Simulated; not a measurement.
# Nudged elastic band of SiNH₇O₂

SiNH₇O₂, computed with RKS PBE0-D4/def2-SVP.

Figures and captions count atoms from 1; the log counts them from 0 in places.

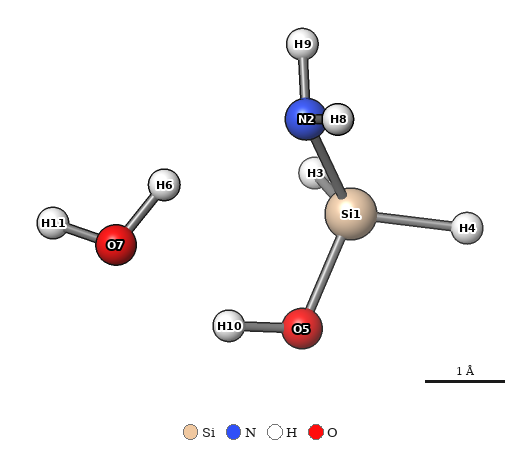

*The structure as given in the input (ball-and-stick view, seen at a tilt; atoms are numbered from 1 in the order of the input).*

Bond lengths as drawn: H–N 1.01 Å, H–O 0.96 to 0.98 Å, H–Si 1.48 to 1.49 Å, N–Si 1.74 Å and O–Si 1.63 Å.

## Input
```yaml
crystal:
  periodic: [false, false, false]
  atoms:
    - {symbol: Si, position_ang: [-1.161571, 0.527752, 0.000962]}
    - {symbol: N, position_ang: [-0.518383, -1.070872, 0.275381]}
    - {symbol: H, position_ang: [-1.452155, 0.539158, -1.459253]}
    - {symbol: H, position_ang: [-2.396310, 0.827845, 0.766838]}
    - {symbol: O, position_ang: [-0.067768, 1.637777, 0.476181]}
    - {symbol: H, position_ang: [1.392743, -0.592699, -0.096330]}
    - {symbol: O, position_ang: [2.136434, 0.038615, -0.139531]}
    - {symbol: H, position_ang: [-0.479201, -1.402553, 1.229793]}
    - {symbol: H, position_ang: [-0.872749, -1.806816, -0.319333]}
    - {symbol: H, position_ang: [0.849613, 1.407858, 0.248406]}
    - {symbol: H, position_ang: [2.569349, -0.106067, -0.983114]}
basis:
  gaussian: {orbitals: def2-SVP}
hamiltonian: {xc: pbe0, dispersion: d4}
neb:
  images: 5
  climbing: true
  max_iterations: 40
  initial_path: idpp
  final_atoms:
    - {symbol: Si, position_ang: [-0.221289, 0.567405, -0.405517]}
    - {symbol: N, position_ang: [-0.177524, -1.250052, 0.710924]}
    - {symbol: H, position_ang: [-0.160916, 1.876735, -1.184614]}
    - {symbol: H, position_ang: [-1.660907, 0.215767, -0.586705]}
    - {symbol: O, position_ang: [0.214515, 1.168483, 1.093519]}
    - {symbol: H, position_ang: [0.765553, -1.393150, 1.053163]}
    - {symbol: O, position_ang: [0.877217, -0.299413, -1.322164]}
    - {symbol: H, position_ang: [-0.805243, -1.197175, 1.503846]}
    - {symbol: H, position_ang: [-0.432008, -2.035748, 0.124867]}
    - {symbol: H, position_ang: [0.376530, 2.112475, 1.051494]}
    - {symbol: H, position_ang: [1.224073, 0.234672, -2.038813]}
```

Launch command:
```bash
dft run in.yaml --threads 4 --pin off --events-out ev --progress --plain --max-ram 9574MiB
```

## What the program printed
```
Functional definition: PBE0
  name "PBE0"
  cite "Adamo & Barone, J. Chem. Phys. 110, 6158 (1999) doi:10.1063/1.478522"
  cite "Perdew, Burke & Ernzerhof, Phys. Rev. Lett. 77, 3865 (1996) doi:10.1103/PhysRevLett.77.3865"
  parent pbe
  parameter a = 0.25
  parameter kappa = 0.804
  parameter beta = 0.06672455060314922
  exchange = (1 - a)*pbe_x(kappa = kappa, mu = beta*pi^2/3) + a*exact_x
  correlation = pbe_c(beta = beta)
994 factors; integrals over basis functions are off by at most 6.3e-4 eV
mean field evaluation 1: about -13551.8342 eV, gradient 7.4e1 eV
mean field evaluation 2: about -13543.0134 eV, gradient 9.9e1 eV
mean field evaluation 4: about -13561.3900 eV, gradient 4.2e0 eV
mean field evaluation 8: about -13561.4361 eV, gradient 1.3e-1 eV
mean field -13561.43617271 eV, -498.3735870754 hartree, gradient 3.5e-5 eV, S^2 0.000000; 0 other end points of the search recorded, 0 dependent functions left out
the calculation of the forces begins
reference -13561.43619925 eV, -498.3735880509 hartree; 22, 22 occupied and 73, 73 virtual orbitals, 994 factors
994 factors; integrals over basis functions are off by at most 1.3e-3 eV
mean field evaluation 16: about -13552.3872 eV, gradient 7.3e1 eV
mean field -13561.65257793 eV, -498.3815398206 hartree, gradient 4.1e-5 eV, S^2 0.000000; 0 other end points of the search recorded, 0 dependent functions left out
[... from here on the field's lines of each further geometry are left out, up to the last ...]
WARN: NEB end point (image 0): max|allowed force component| = 4.796e-1 eV/Å (the criterion of neb.relax_end_points is 1.000e-2). That is over neb.f_tol: it is no minimum, so the barrier can be far off. Relax it first
WARN: NEB end point (image 6): max|allowed force component| = 4.696e-1 eV/Å (the criterion of neb.relax_end_points is 1.000e-2). That is over neb.f_tol: it is no minimum, so the barrier can be far off. Relax it first
NEB iter   1: max|band force component| = 5.122e0 eV/Å  barrier→ = 3.9959 eV  barrier← = 4.2203 eV  Δτ_max = 0.2000 Å  (179 SCF iters)
NEB iter   2: max|band force component| = 3.275e0 eV/Å  barrier→ = 2.2004 eV  barrier← = 2.4249 eV  Δτ_max = 0.2000 Å  (152 SCF iters)
NEB iter   3: max|band force component| = 1.225e1 eV/Å  barrier→ = 1.7978 eV  barrier← = 2.0222 eV  Δτ_max = 0.1016 Å  (142 SCF iters)
NEB iter   4: max|band force component| = 1.389e0 eV/Å  barrier→ = 1.3010 eV  barrier← = 1.5254 eV  Δτ_max = 0.1999 Å  (135 SCF iters)
NEB iter   5: max|band force component| = 1.049e0 eV/Å  barrier→ = 1.0360 eV  barrier← = 1.2604 eV  Δτ_max = 0.1990 Å  (134 SCF iters)
NEB iter   6: max|band force component| = 9.821e-1 eV/Å  barrier→ = 0.8743 eV  barrier← = 1.0987 eV  Δτ_max = 0.1990 Å  (133 SCF iters)
NEB iter   7: max|band force component| = 3.897e-1 eV/Å  barrier→ = 0.7213 eV  barrier← = 0.9457 eV  CI = image 3  Δτ_max = 0.2000 Å  (128 SCF iters)
NEB iter   8: max|band force component| = 6.403e-1 eV/Å  barrier→ = 0.9269 eV  barrier← = 1.1513 eV  CI = image 3  Δτ_max = 0.0995 Å  (133 SCF iters)
NEB iter   9: max|band force component| = 5.387e-1 eV/Å  barrier→ = 0.9534 eV  barrier← = 1.1778 eV  CI = image 3  Δτ_max = 0.0604 Å  (123 SCF iters)
NEB iter  10: max|band force component| = 2.511e-1 eV/Å  barrier→ = 0.9416 eV  barrier← = 1.1660 eV  CI = image 3  Δτ_max = 0.0360 Å  (121 SCF iters)
NEB iter  11: max|band force component| = 8.525e-2 eV/Å  barrier→ = 0.9337 eV  barrier← = 1.1581 eV  CI = image 3  Δτ_max = 0.0243 Å  (120 SCF iters)
NEB iter  12: max|band force component| = 5.694e-2 eV/Å  barrier→ = 0.9314 eV  barrier← = 1.1558 eV  CI = image 3  Δτ_max = 0.0178 Å  (122 SCF iters)
NEB iter  13: max|band force component| = 5.135e-2 eV/Å  barrier→ = 0.9306 eV  barrier← = 1.1550 eV  CI = image 3  Δτ_max = 0.0211 Å  (116 SCF iters)
the calculation of the forces begins
reference -13561.47643198 eV, -498.3750665764 hartree; 22, 22 occupied and 73, 73 virtual orbitals, 994 factors
these checks for a lower state are left out or cut short: stability, starts, cluster_reference, orbital_swaps, neighbouring_geometries, increment
994 factors; integrals over basis functions are off by at most 1.3e-3 eV
mean field evaluation 832: about -13561.6321 eV, gradient 5.1e-5 eV
mean field -13561.63214603 eV, -498.3807889623 hartree, gradient 1.0e-6 eV, S^2 0.000000; 0 other end points of the search recorded, 0 dependent functions left out
the calculation of the forces begins
reference -13561.63217242 eV, -498.3807899320 hartree; 22, 22 occupied and 73, 73 virtual orbitals, 994 factors
NEB iter  14: max|band force component| = 4.939e-2 eV/Å  barrier→ = 0.9298 eV  barrier← = 1.1542 eV  CI = image 3  CI's point: of a kind that is not told: the force calls were inconclusive, a negative curvature could not be distinguished from the path's own, the only one lies far off the path, or fixed occupations may fill a level only in part  Δτ_max = 0.0000 Å  (958 SCF iters)
```

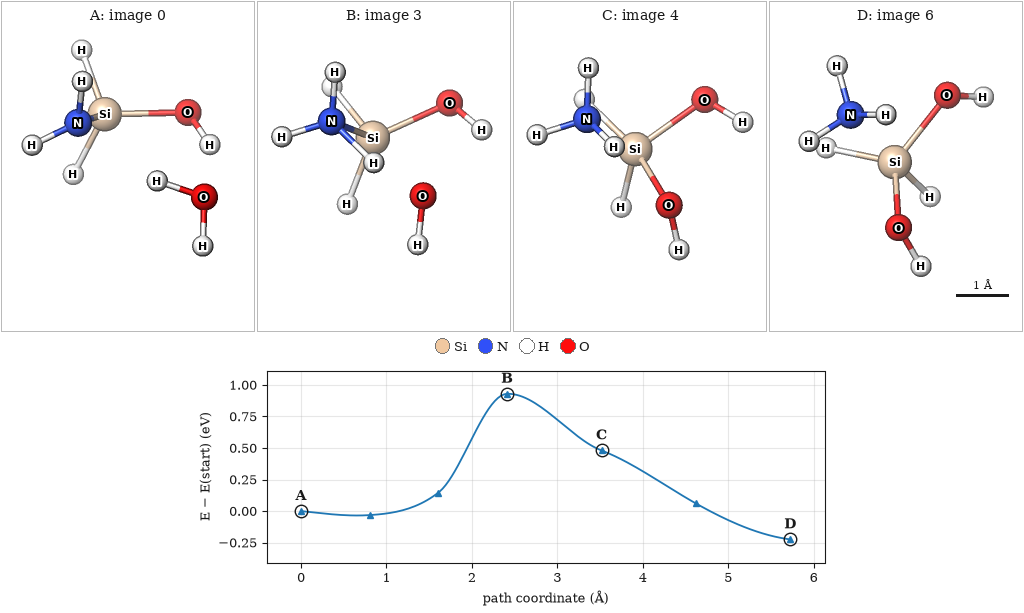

*Images of the last band (counted from 0; ball-and-stick, seen at a tilt) above the energy along the path; the line is a cubic interpolation that uses the forces.*

The highest image is number 3, 0.930 eV above the start and 1.154 eV above the end (the climbing image); the end lies 0.224 eV below the start. The path is 5.73 Å long. The band converged in 14 iterations. The end points carry forces over 0.1 eV/Å, so they aren't fully relaxed minima and the barriers are approximate.

```
Total energy: -13560.65500145 eV, -498.3448795612 hartree
Atom 0 at    -0.572916     0.574336    -0.161854 Å, force     0.010557     0.004968    -0.004508 eV/Å
Atom 1 at    -0.310520    -1.129665     0.621262 Å, force    -0.052505    -0.028337    -0.013418 eV/Å
Atom 2 at    -0.863980     0.425276    -1.623704 Å, force     0.008450    -0.009695    -0.004573 eV/Å
Atom 3 at    -1.953260     0.842886     0.387999 Å, force    -0.003776     0.001735     0.011841 eV/Å
Atom 4 at     0.208144     1.843183     0.576938 Å, force     0.003952     0.013031     0.012854 eV/Å
Atom 5 at     0.757185    -0.999644     0.092337 Å, force     0.032750     0.022666    -0.009408 eV/Å
Atom 6 at     1.349412    -0.064298    -0.596756 Å, force    -0.023273    -0.001933     0.012167 eV/Å
Atom 7 at    -0.365640    -1.152056     1.639260 Å, force     0.011735     0.010853    -0.001068 eV/Å
Atom 8 at    -0.909852    -1.863932     0.245480 Å, force     0.000995    -0.003140     0.013090 eV/Å
Atom 9 at     1.145207     1.765607     0.347428 Å, force    -0.005162    -0.004578    -0.000568 eV/Å
Atom 10 at     1.516223    -0.241694    -1.528390 Å, force     0.016277    -0.005570    -0.016410 eV/Å
Dipole moment:     0.053773    -0.802179    -0.043669 e Å
```

## The last band as extended XYZ (Å, eV, eV/Å)
```
11
Properties=species:S:1:pos:R:3:forces:R:3 image=0 energy=-13561.58478
Si   -1.1616    0.5278    0.0010   -0.3267  -0.0422  -0.1772
N    -0.5184   -1.0709    0.2754    0.2385  -0.0269  -0.0846
H    -1.4522    0.5392   -1.4593   -0.0568  -0.0362  -0.1385
H    -2.3963    0.8278    0.7668   -0.1408   0.0059   0.0471
O    -0.0678    1.6378    0.4762    0.3073   0.4796   0.2316
H     1.3927   -0.5927   -0.0963   -0.0732  -0.0936  -0.0116
O     2.1364    0.0386   -0.1395   -0.0631   0.2252   0.2359
H    -0.4792   -1.4026    1.2298    0.0221  -0.1025   0.2672
H    -0.8727   -1.8068   -0.3193   -0.0921  -0.2296  -0.1587
H     0.8496    1.4079    0.2484    0.2231  -0.1250  -0.0433
H     2.5693   -0.1061   -0.9831   -0.0384  -0.0545  -0.1679
11
Properties=species:S:1:pos:R:3:forces:R:3 image=1 energy=-13561.61637
Si   -1.0386    0.5489   -0.0185   -0.0113  -0.0012   0.0016
N    -0.5056   -1.0781    0.3984   -0.0038   0.0050  -0.0016
H    -1.1087    0.5076   -1.5136   -0.0228  -0.0014   0.0012
H    -2.3694    0.9270    0.5337   -0.0054   0.0057   0.0138
O     0.0475    1.6242    0.5961    0.0014  -0.0016  -0.0114
H     1.3279   -0.6458   -0.0561    0.0097   0.0047   0.0003
O     2.0427   -0.0138   -0.2910    0.0147   0.0000   0.0101
H    -0.5284   -1.3293    1.3847    0.0002  -0.0022  -0.0049
H    -0.8946   -1.8445   -0.1457   -0.0028   0.0028  -0.0061
H     0.9579    1.3428    0.3660   -0.0007  -0.0115  -0.0119
H     2.0692   -0.0390   -1.2540    0.0209  -0.0002   0.0090
11
Properties=species:S:1:pos:R:3:forces:R:3 image=2 energy=-13561.43769
Si   -0.8501    0.5421   -0.0345   -0.2048  -0.0136   0.0985
N    -0.4295   -1.0882    0.5358   -0.1097   0.0657  -0.0148
H    -0.7965    0.4645   -1.5307   -0.0135  -0.0268   0.0908
H    -2.2349    0.8849    0.3648   -0.1904   0.1042   0.0369
O     0.0803    1.7087    0.6779   -0.0393  -0.0777  -0.0059
H     1.1521   -0.7489   -0.1078    0.2828   0.1814  -0.1544
O     1.7639   -0.0735   -0.5082    0.3378  -0.0493   0.0121
H    -0.4688   -1.2334    1.5427   -0.0370   0.0224   0.0015
H    -0.9034   -1.8631    0.0761   -0.0334   0.0262   0.0057
H     1.0142    1.5862    0.4442   -0.0376  -0.1604  -0.0628
H     1.6728   -0.1794   -1.4604    0.0451  -0.0721  -0.0076
11
Properties=species:S:1:pos:R:3:forces:R:3 image=3 energy=-13560.65498
Si   -0.5729    0.5743   -0.1619    0.0106   0.0050  -0.0045
N    -0.3105   -1.1297    0.6213   -0.0525  -0.0283  -0.0134
H    -0.8640    0.4253   -1.6237    0.0084  -0.0097  -0.0046
H    -1.9533    0.8429    0.3880   -0.0038   0.0017   0.0118
O     0.2081    1.8432    0.5769    0.0040   0.0130   0.0129
H     0.7572   -0.9996    0.0923    0.0328   0.0227  -0.0094
O     1.3494   -0.0643   -0.5968   -0.0233  -0.0019   0.0122
H    -0.3656   -1.1521    1.6393    0.0117   0.0109  -0.0011
H    -0.9099   -1.8639    0.2455    0.0010  -0.0031   0.0131
H     1.1452    1.7656    0.3474   -0.0052  -0.0046  -0.0006
H     1.5162   -0.2417   -1.5284    0.0163  -0.0056  -0.0164
11
Properties=species:S:1:pos:R:3:forces:R:3 image=4 energy=-13561.10399
Si   -0.3954    0.5528   -0.3712    0.0233  -0.0151  -0.0555
N    -0.2480   -1.1264    0.8641   -0.0179  -0.0078   0.0383
H    -0.8769    0.7236   -1.8034    0.0242   0.1195  -0.0567
H    -1.7791    0.6546    0.2598    0.0471  -0.0939  -0.0387
O     0.2930    1.8397    0.4555    0.0054  -0.0087   0.0186
H     0.7032   -1.4307    0.6499    0.0031  -0.1097   0.1350
O     1.0989   -0.2100   -0.8904   -0.0321  -0.0296  -0.0863
H    -0.3786   -0.9360    1.8561   -0.0196   0.0267   0.0367
H    -0.9071   -1.8525    0.5836    0.0095  -0.0027   0.0480
H     1.2287    1.8772    0.2257    0.0018   0.0400   0.0097
H     1.2613   -0.0924   -1.8296   -0.0449   0.0813  -0.0491
11
Properties=species:S:1:pos:R:3:forces:R:3 image=5 energy=-13561.52397
Si   -0.3642    0.5346   -0.4818    0.0075  -0.0026  -0.0351
N    -0.1472   -1.0348    1.0610    0.0288   0.0106   0.0470
H    -0.6630    1.2403   -1.7995    0.1193   0.2332  -0.0085
H    -1.7788    0.3945   -0.0078   -0.0199  -0.1292  -0.1350
O     0.4027    1.6389    0.5201    0.0086  -0.0849   0.0712
H     0.7836   -1.4275    0.9353    0.0376  -0.0053   0.0973
O     0.7443   -0.5662   -1.1573   -0.1067  -0.1213  -0.0844
H    -0.2708   -0.7237    2.0219    0.0137   0.0415   0.0400
H    -0.8254   -1.7718    0.8688    0.0371   0.0082   0.0558
H     1.1784    2.0231    0.1019   -0.0455   0.0742   0.0227
H     0.9402   -0.3075   -2.0627   -0.0805  -0.0244  -0.0710
11
Properties=species:S:1:pos:R:3:forces:R:3 image=6 energy=-13561.80919
Si   -0.3020    0.4744   -0.4680   -0.4162   0.0903  -0.0217
N    -0.0187   -0.9699    1.0764   -0.0699   0.1717  -0.1767
H    -0.4116    1.5045   -1.5869   -0.0271   0.1301  -0.1388
H    -1.7365    0.3592   -0.0707   -0.1246  -0.0081   0.0324
O     0.6861    1.3507    0.5587    0.3193   0.1180   0.4094
H     0.9688   -1.1910    1.1310    0.2459  -0.0640   0.0235
O     0.3228   -0.7861   -1.3730    0.2192  -0.4696  -0.1217
H    -0.3176   -0.5999    1.9704   -0.0589   0.0839   0.2418
H    -0.5297   -1.8193    0.8695   -0.1137  -0.2329  -0.0438
H     0.9017    2.2054    0.1819    0.0185   0.1220  -0.0736
H     0.4367   -0.5281   -2.2892    0.0076   0.0585  -0.1309
```

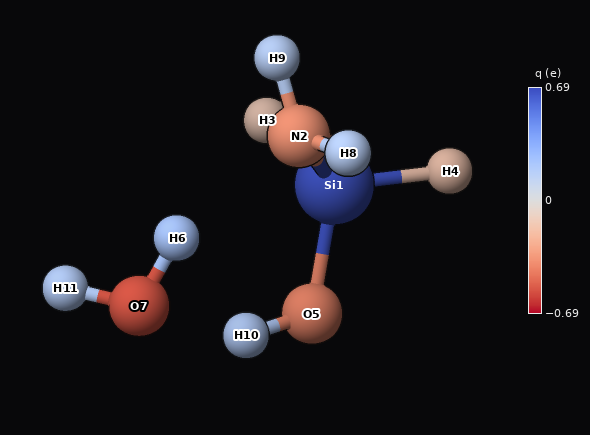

*Mulliken charges, as the colour of each atom (ball-and-stick view, seen at a tilt; atoms are numbered from 1 in the order of the input).*

By element: Si +0.66, N −0.36, H −0.16 to +0.23 and O −0.54 to −0.40 e.

## Key numbers

```json
{"quantity": "outcome", "value": "converged"}
{"quantity": "highest image above the start", "value": "0.930 eV"}
{"quantity": "highest image above the end", "value": "1.154 eV"}
{"quantity": "dipole moment (one image of the band)", "value": "3.87 D"}
{"quantity": "hardware", "value": "4 threads of Arm Neoverse N1, 23 GiB of memory available, shared host"}
{"quantity": "wall time", "value": "2.8 min (CPU time 10 min)"}
{"quantity": "peak memory", "value": "0.46 GiB"}
```
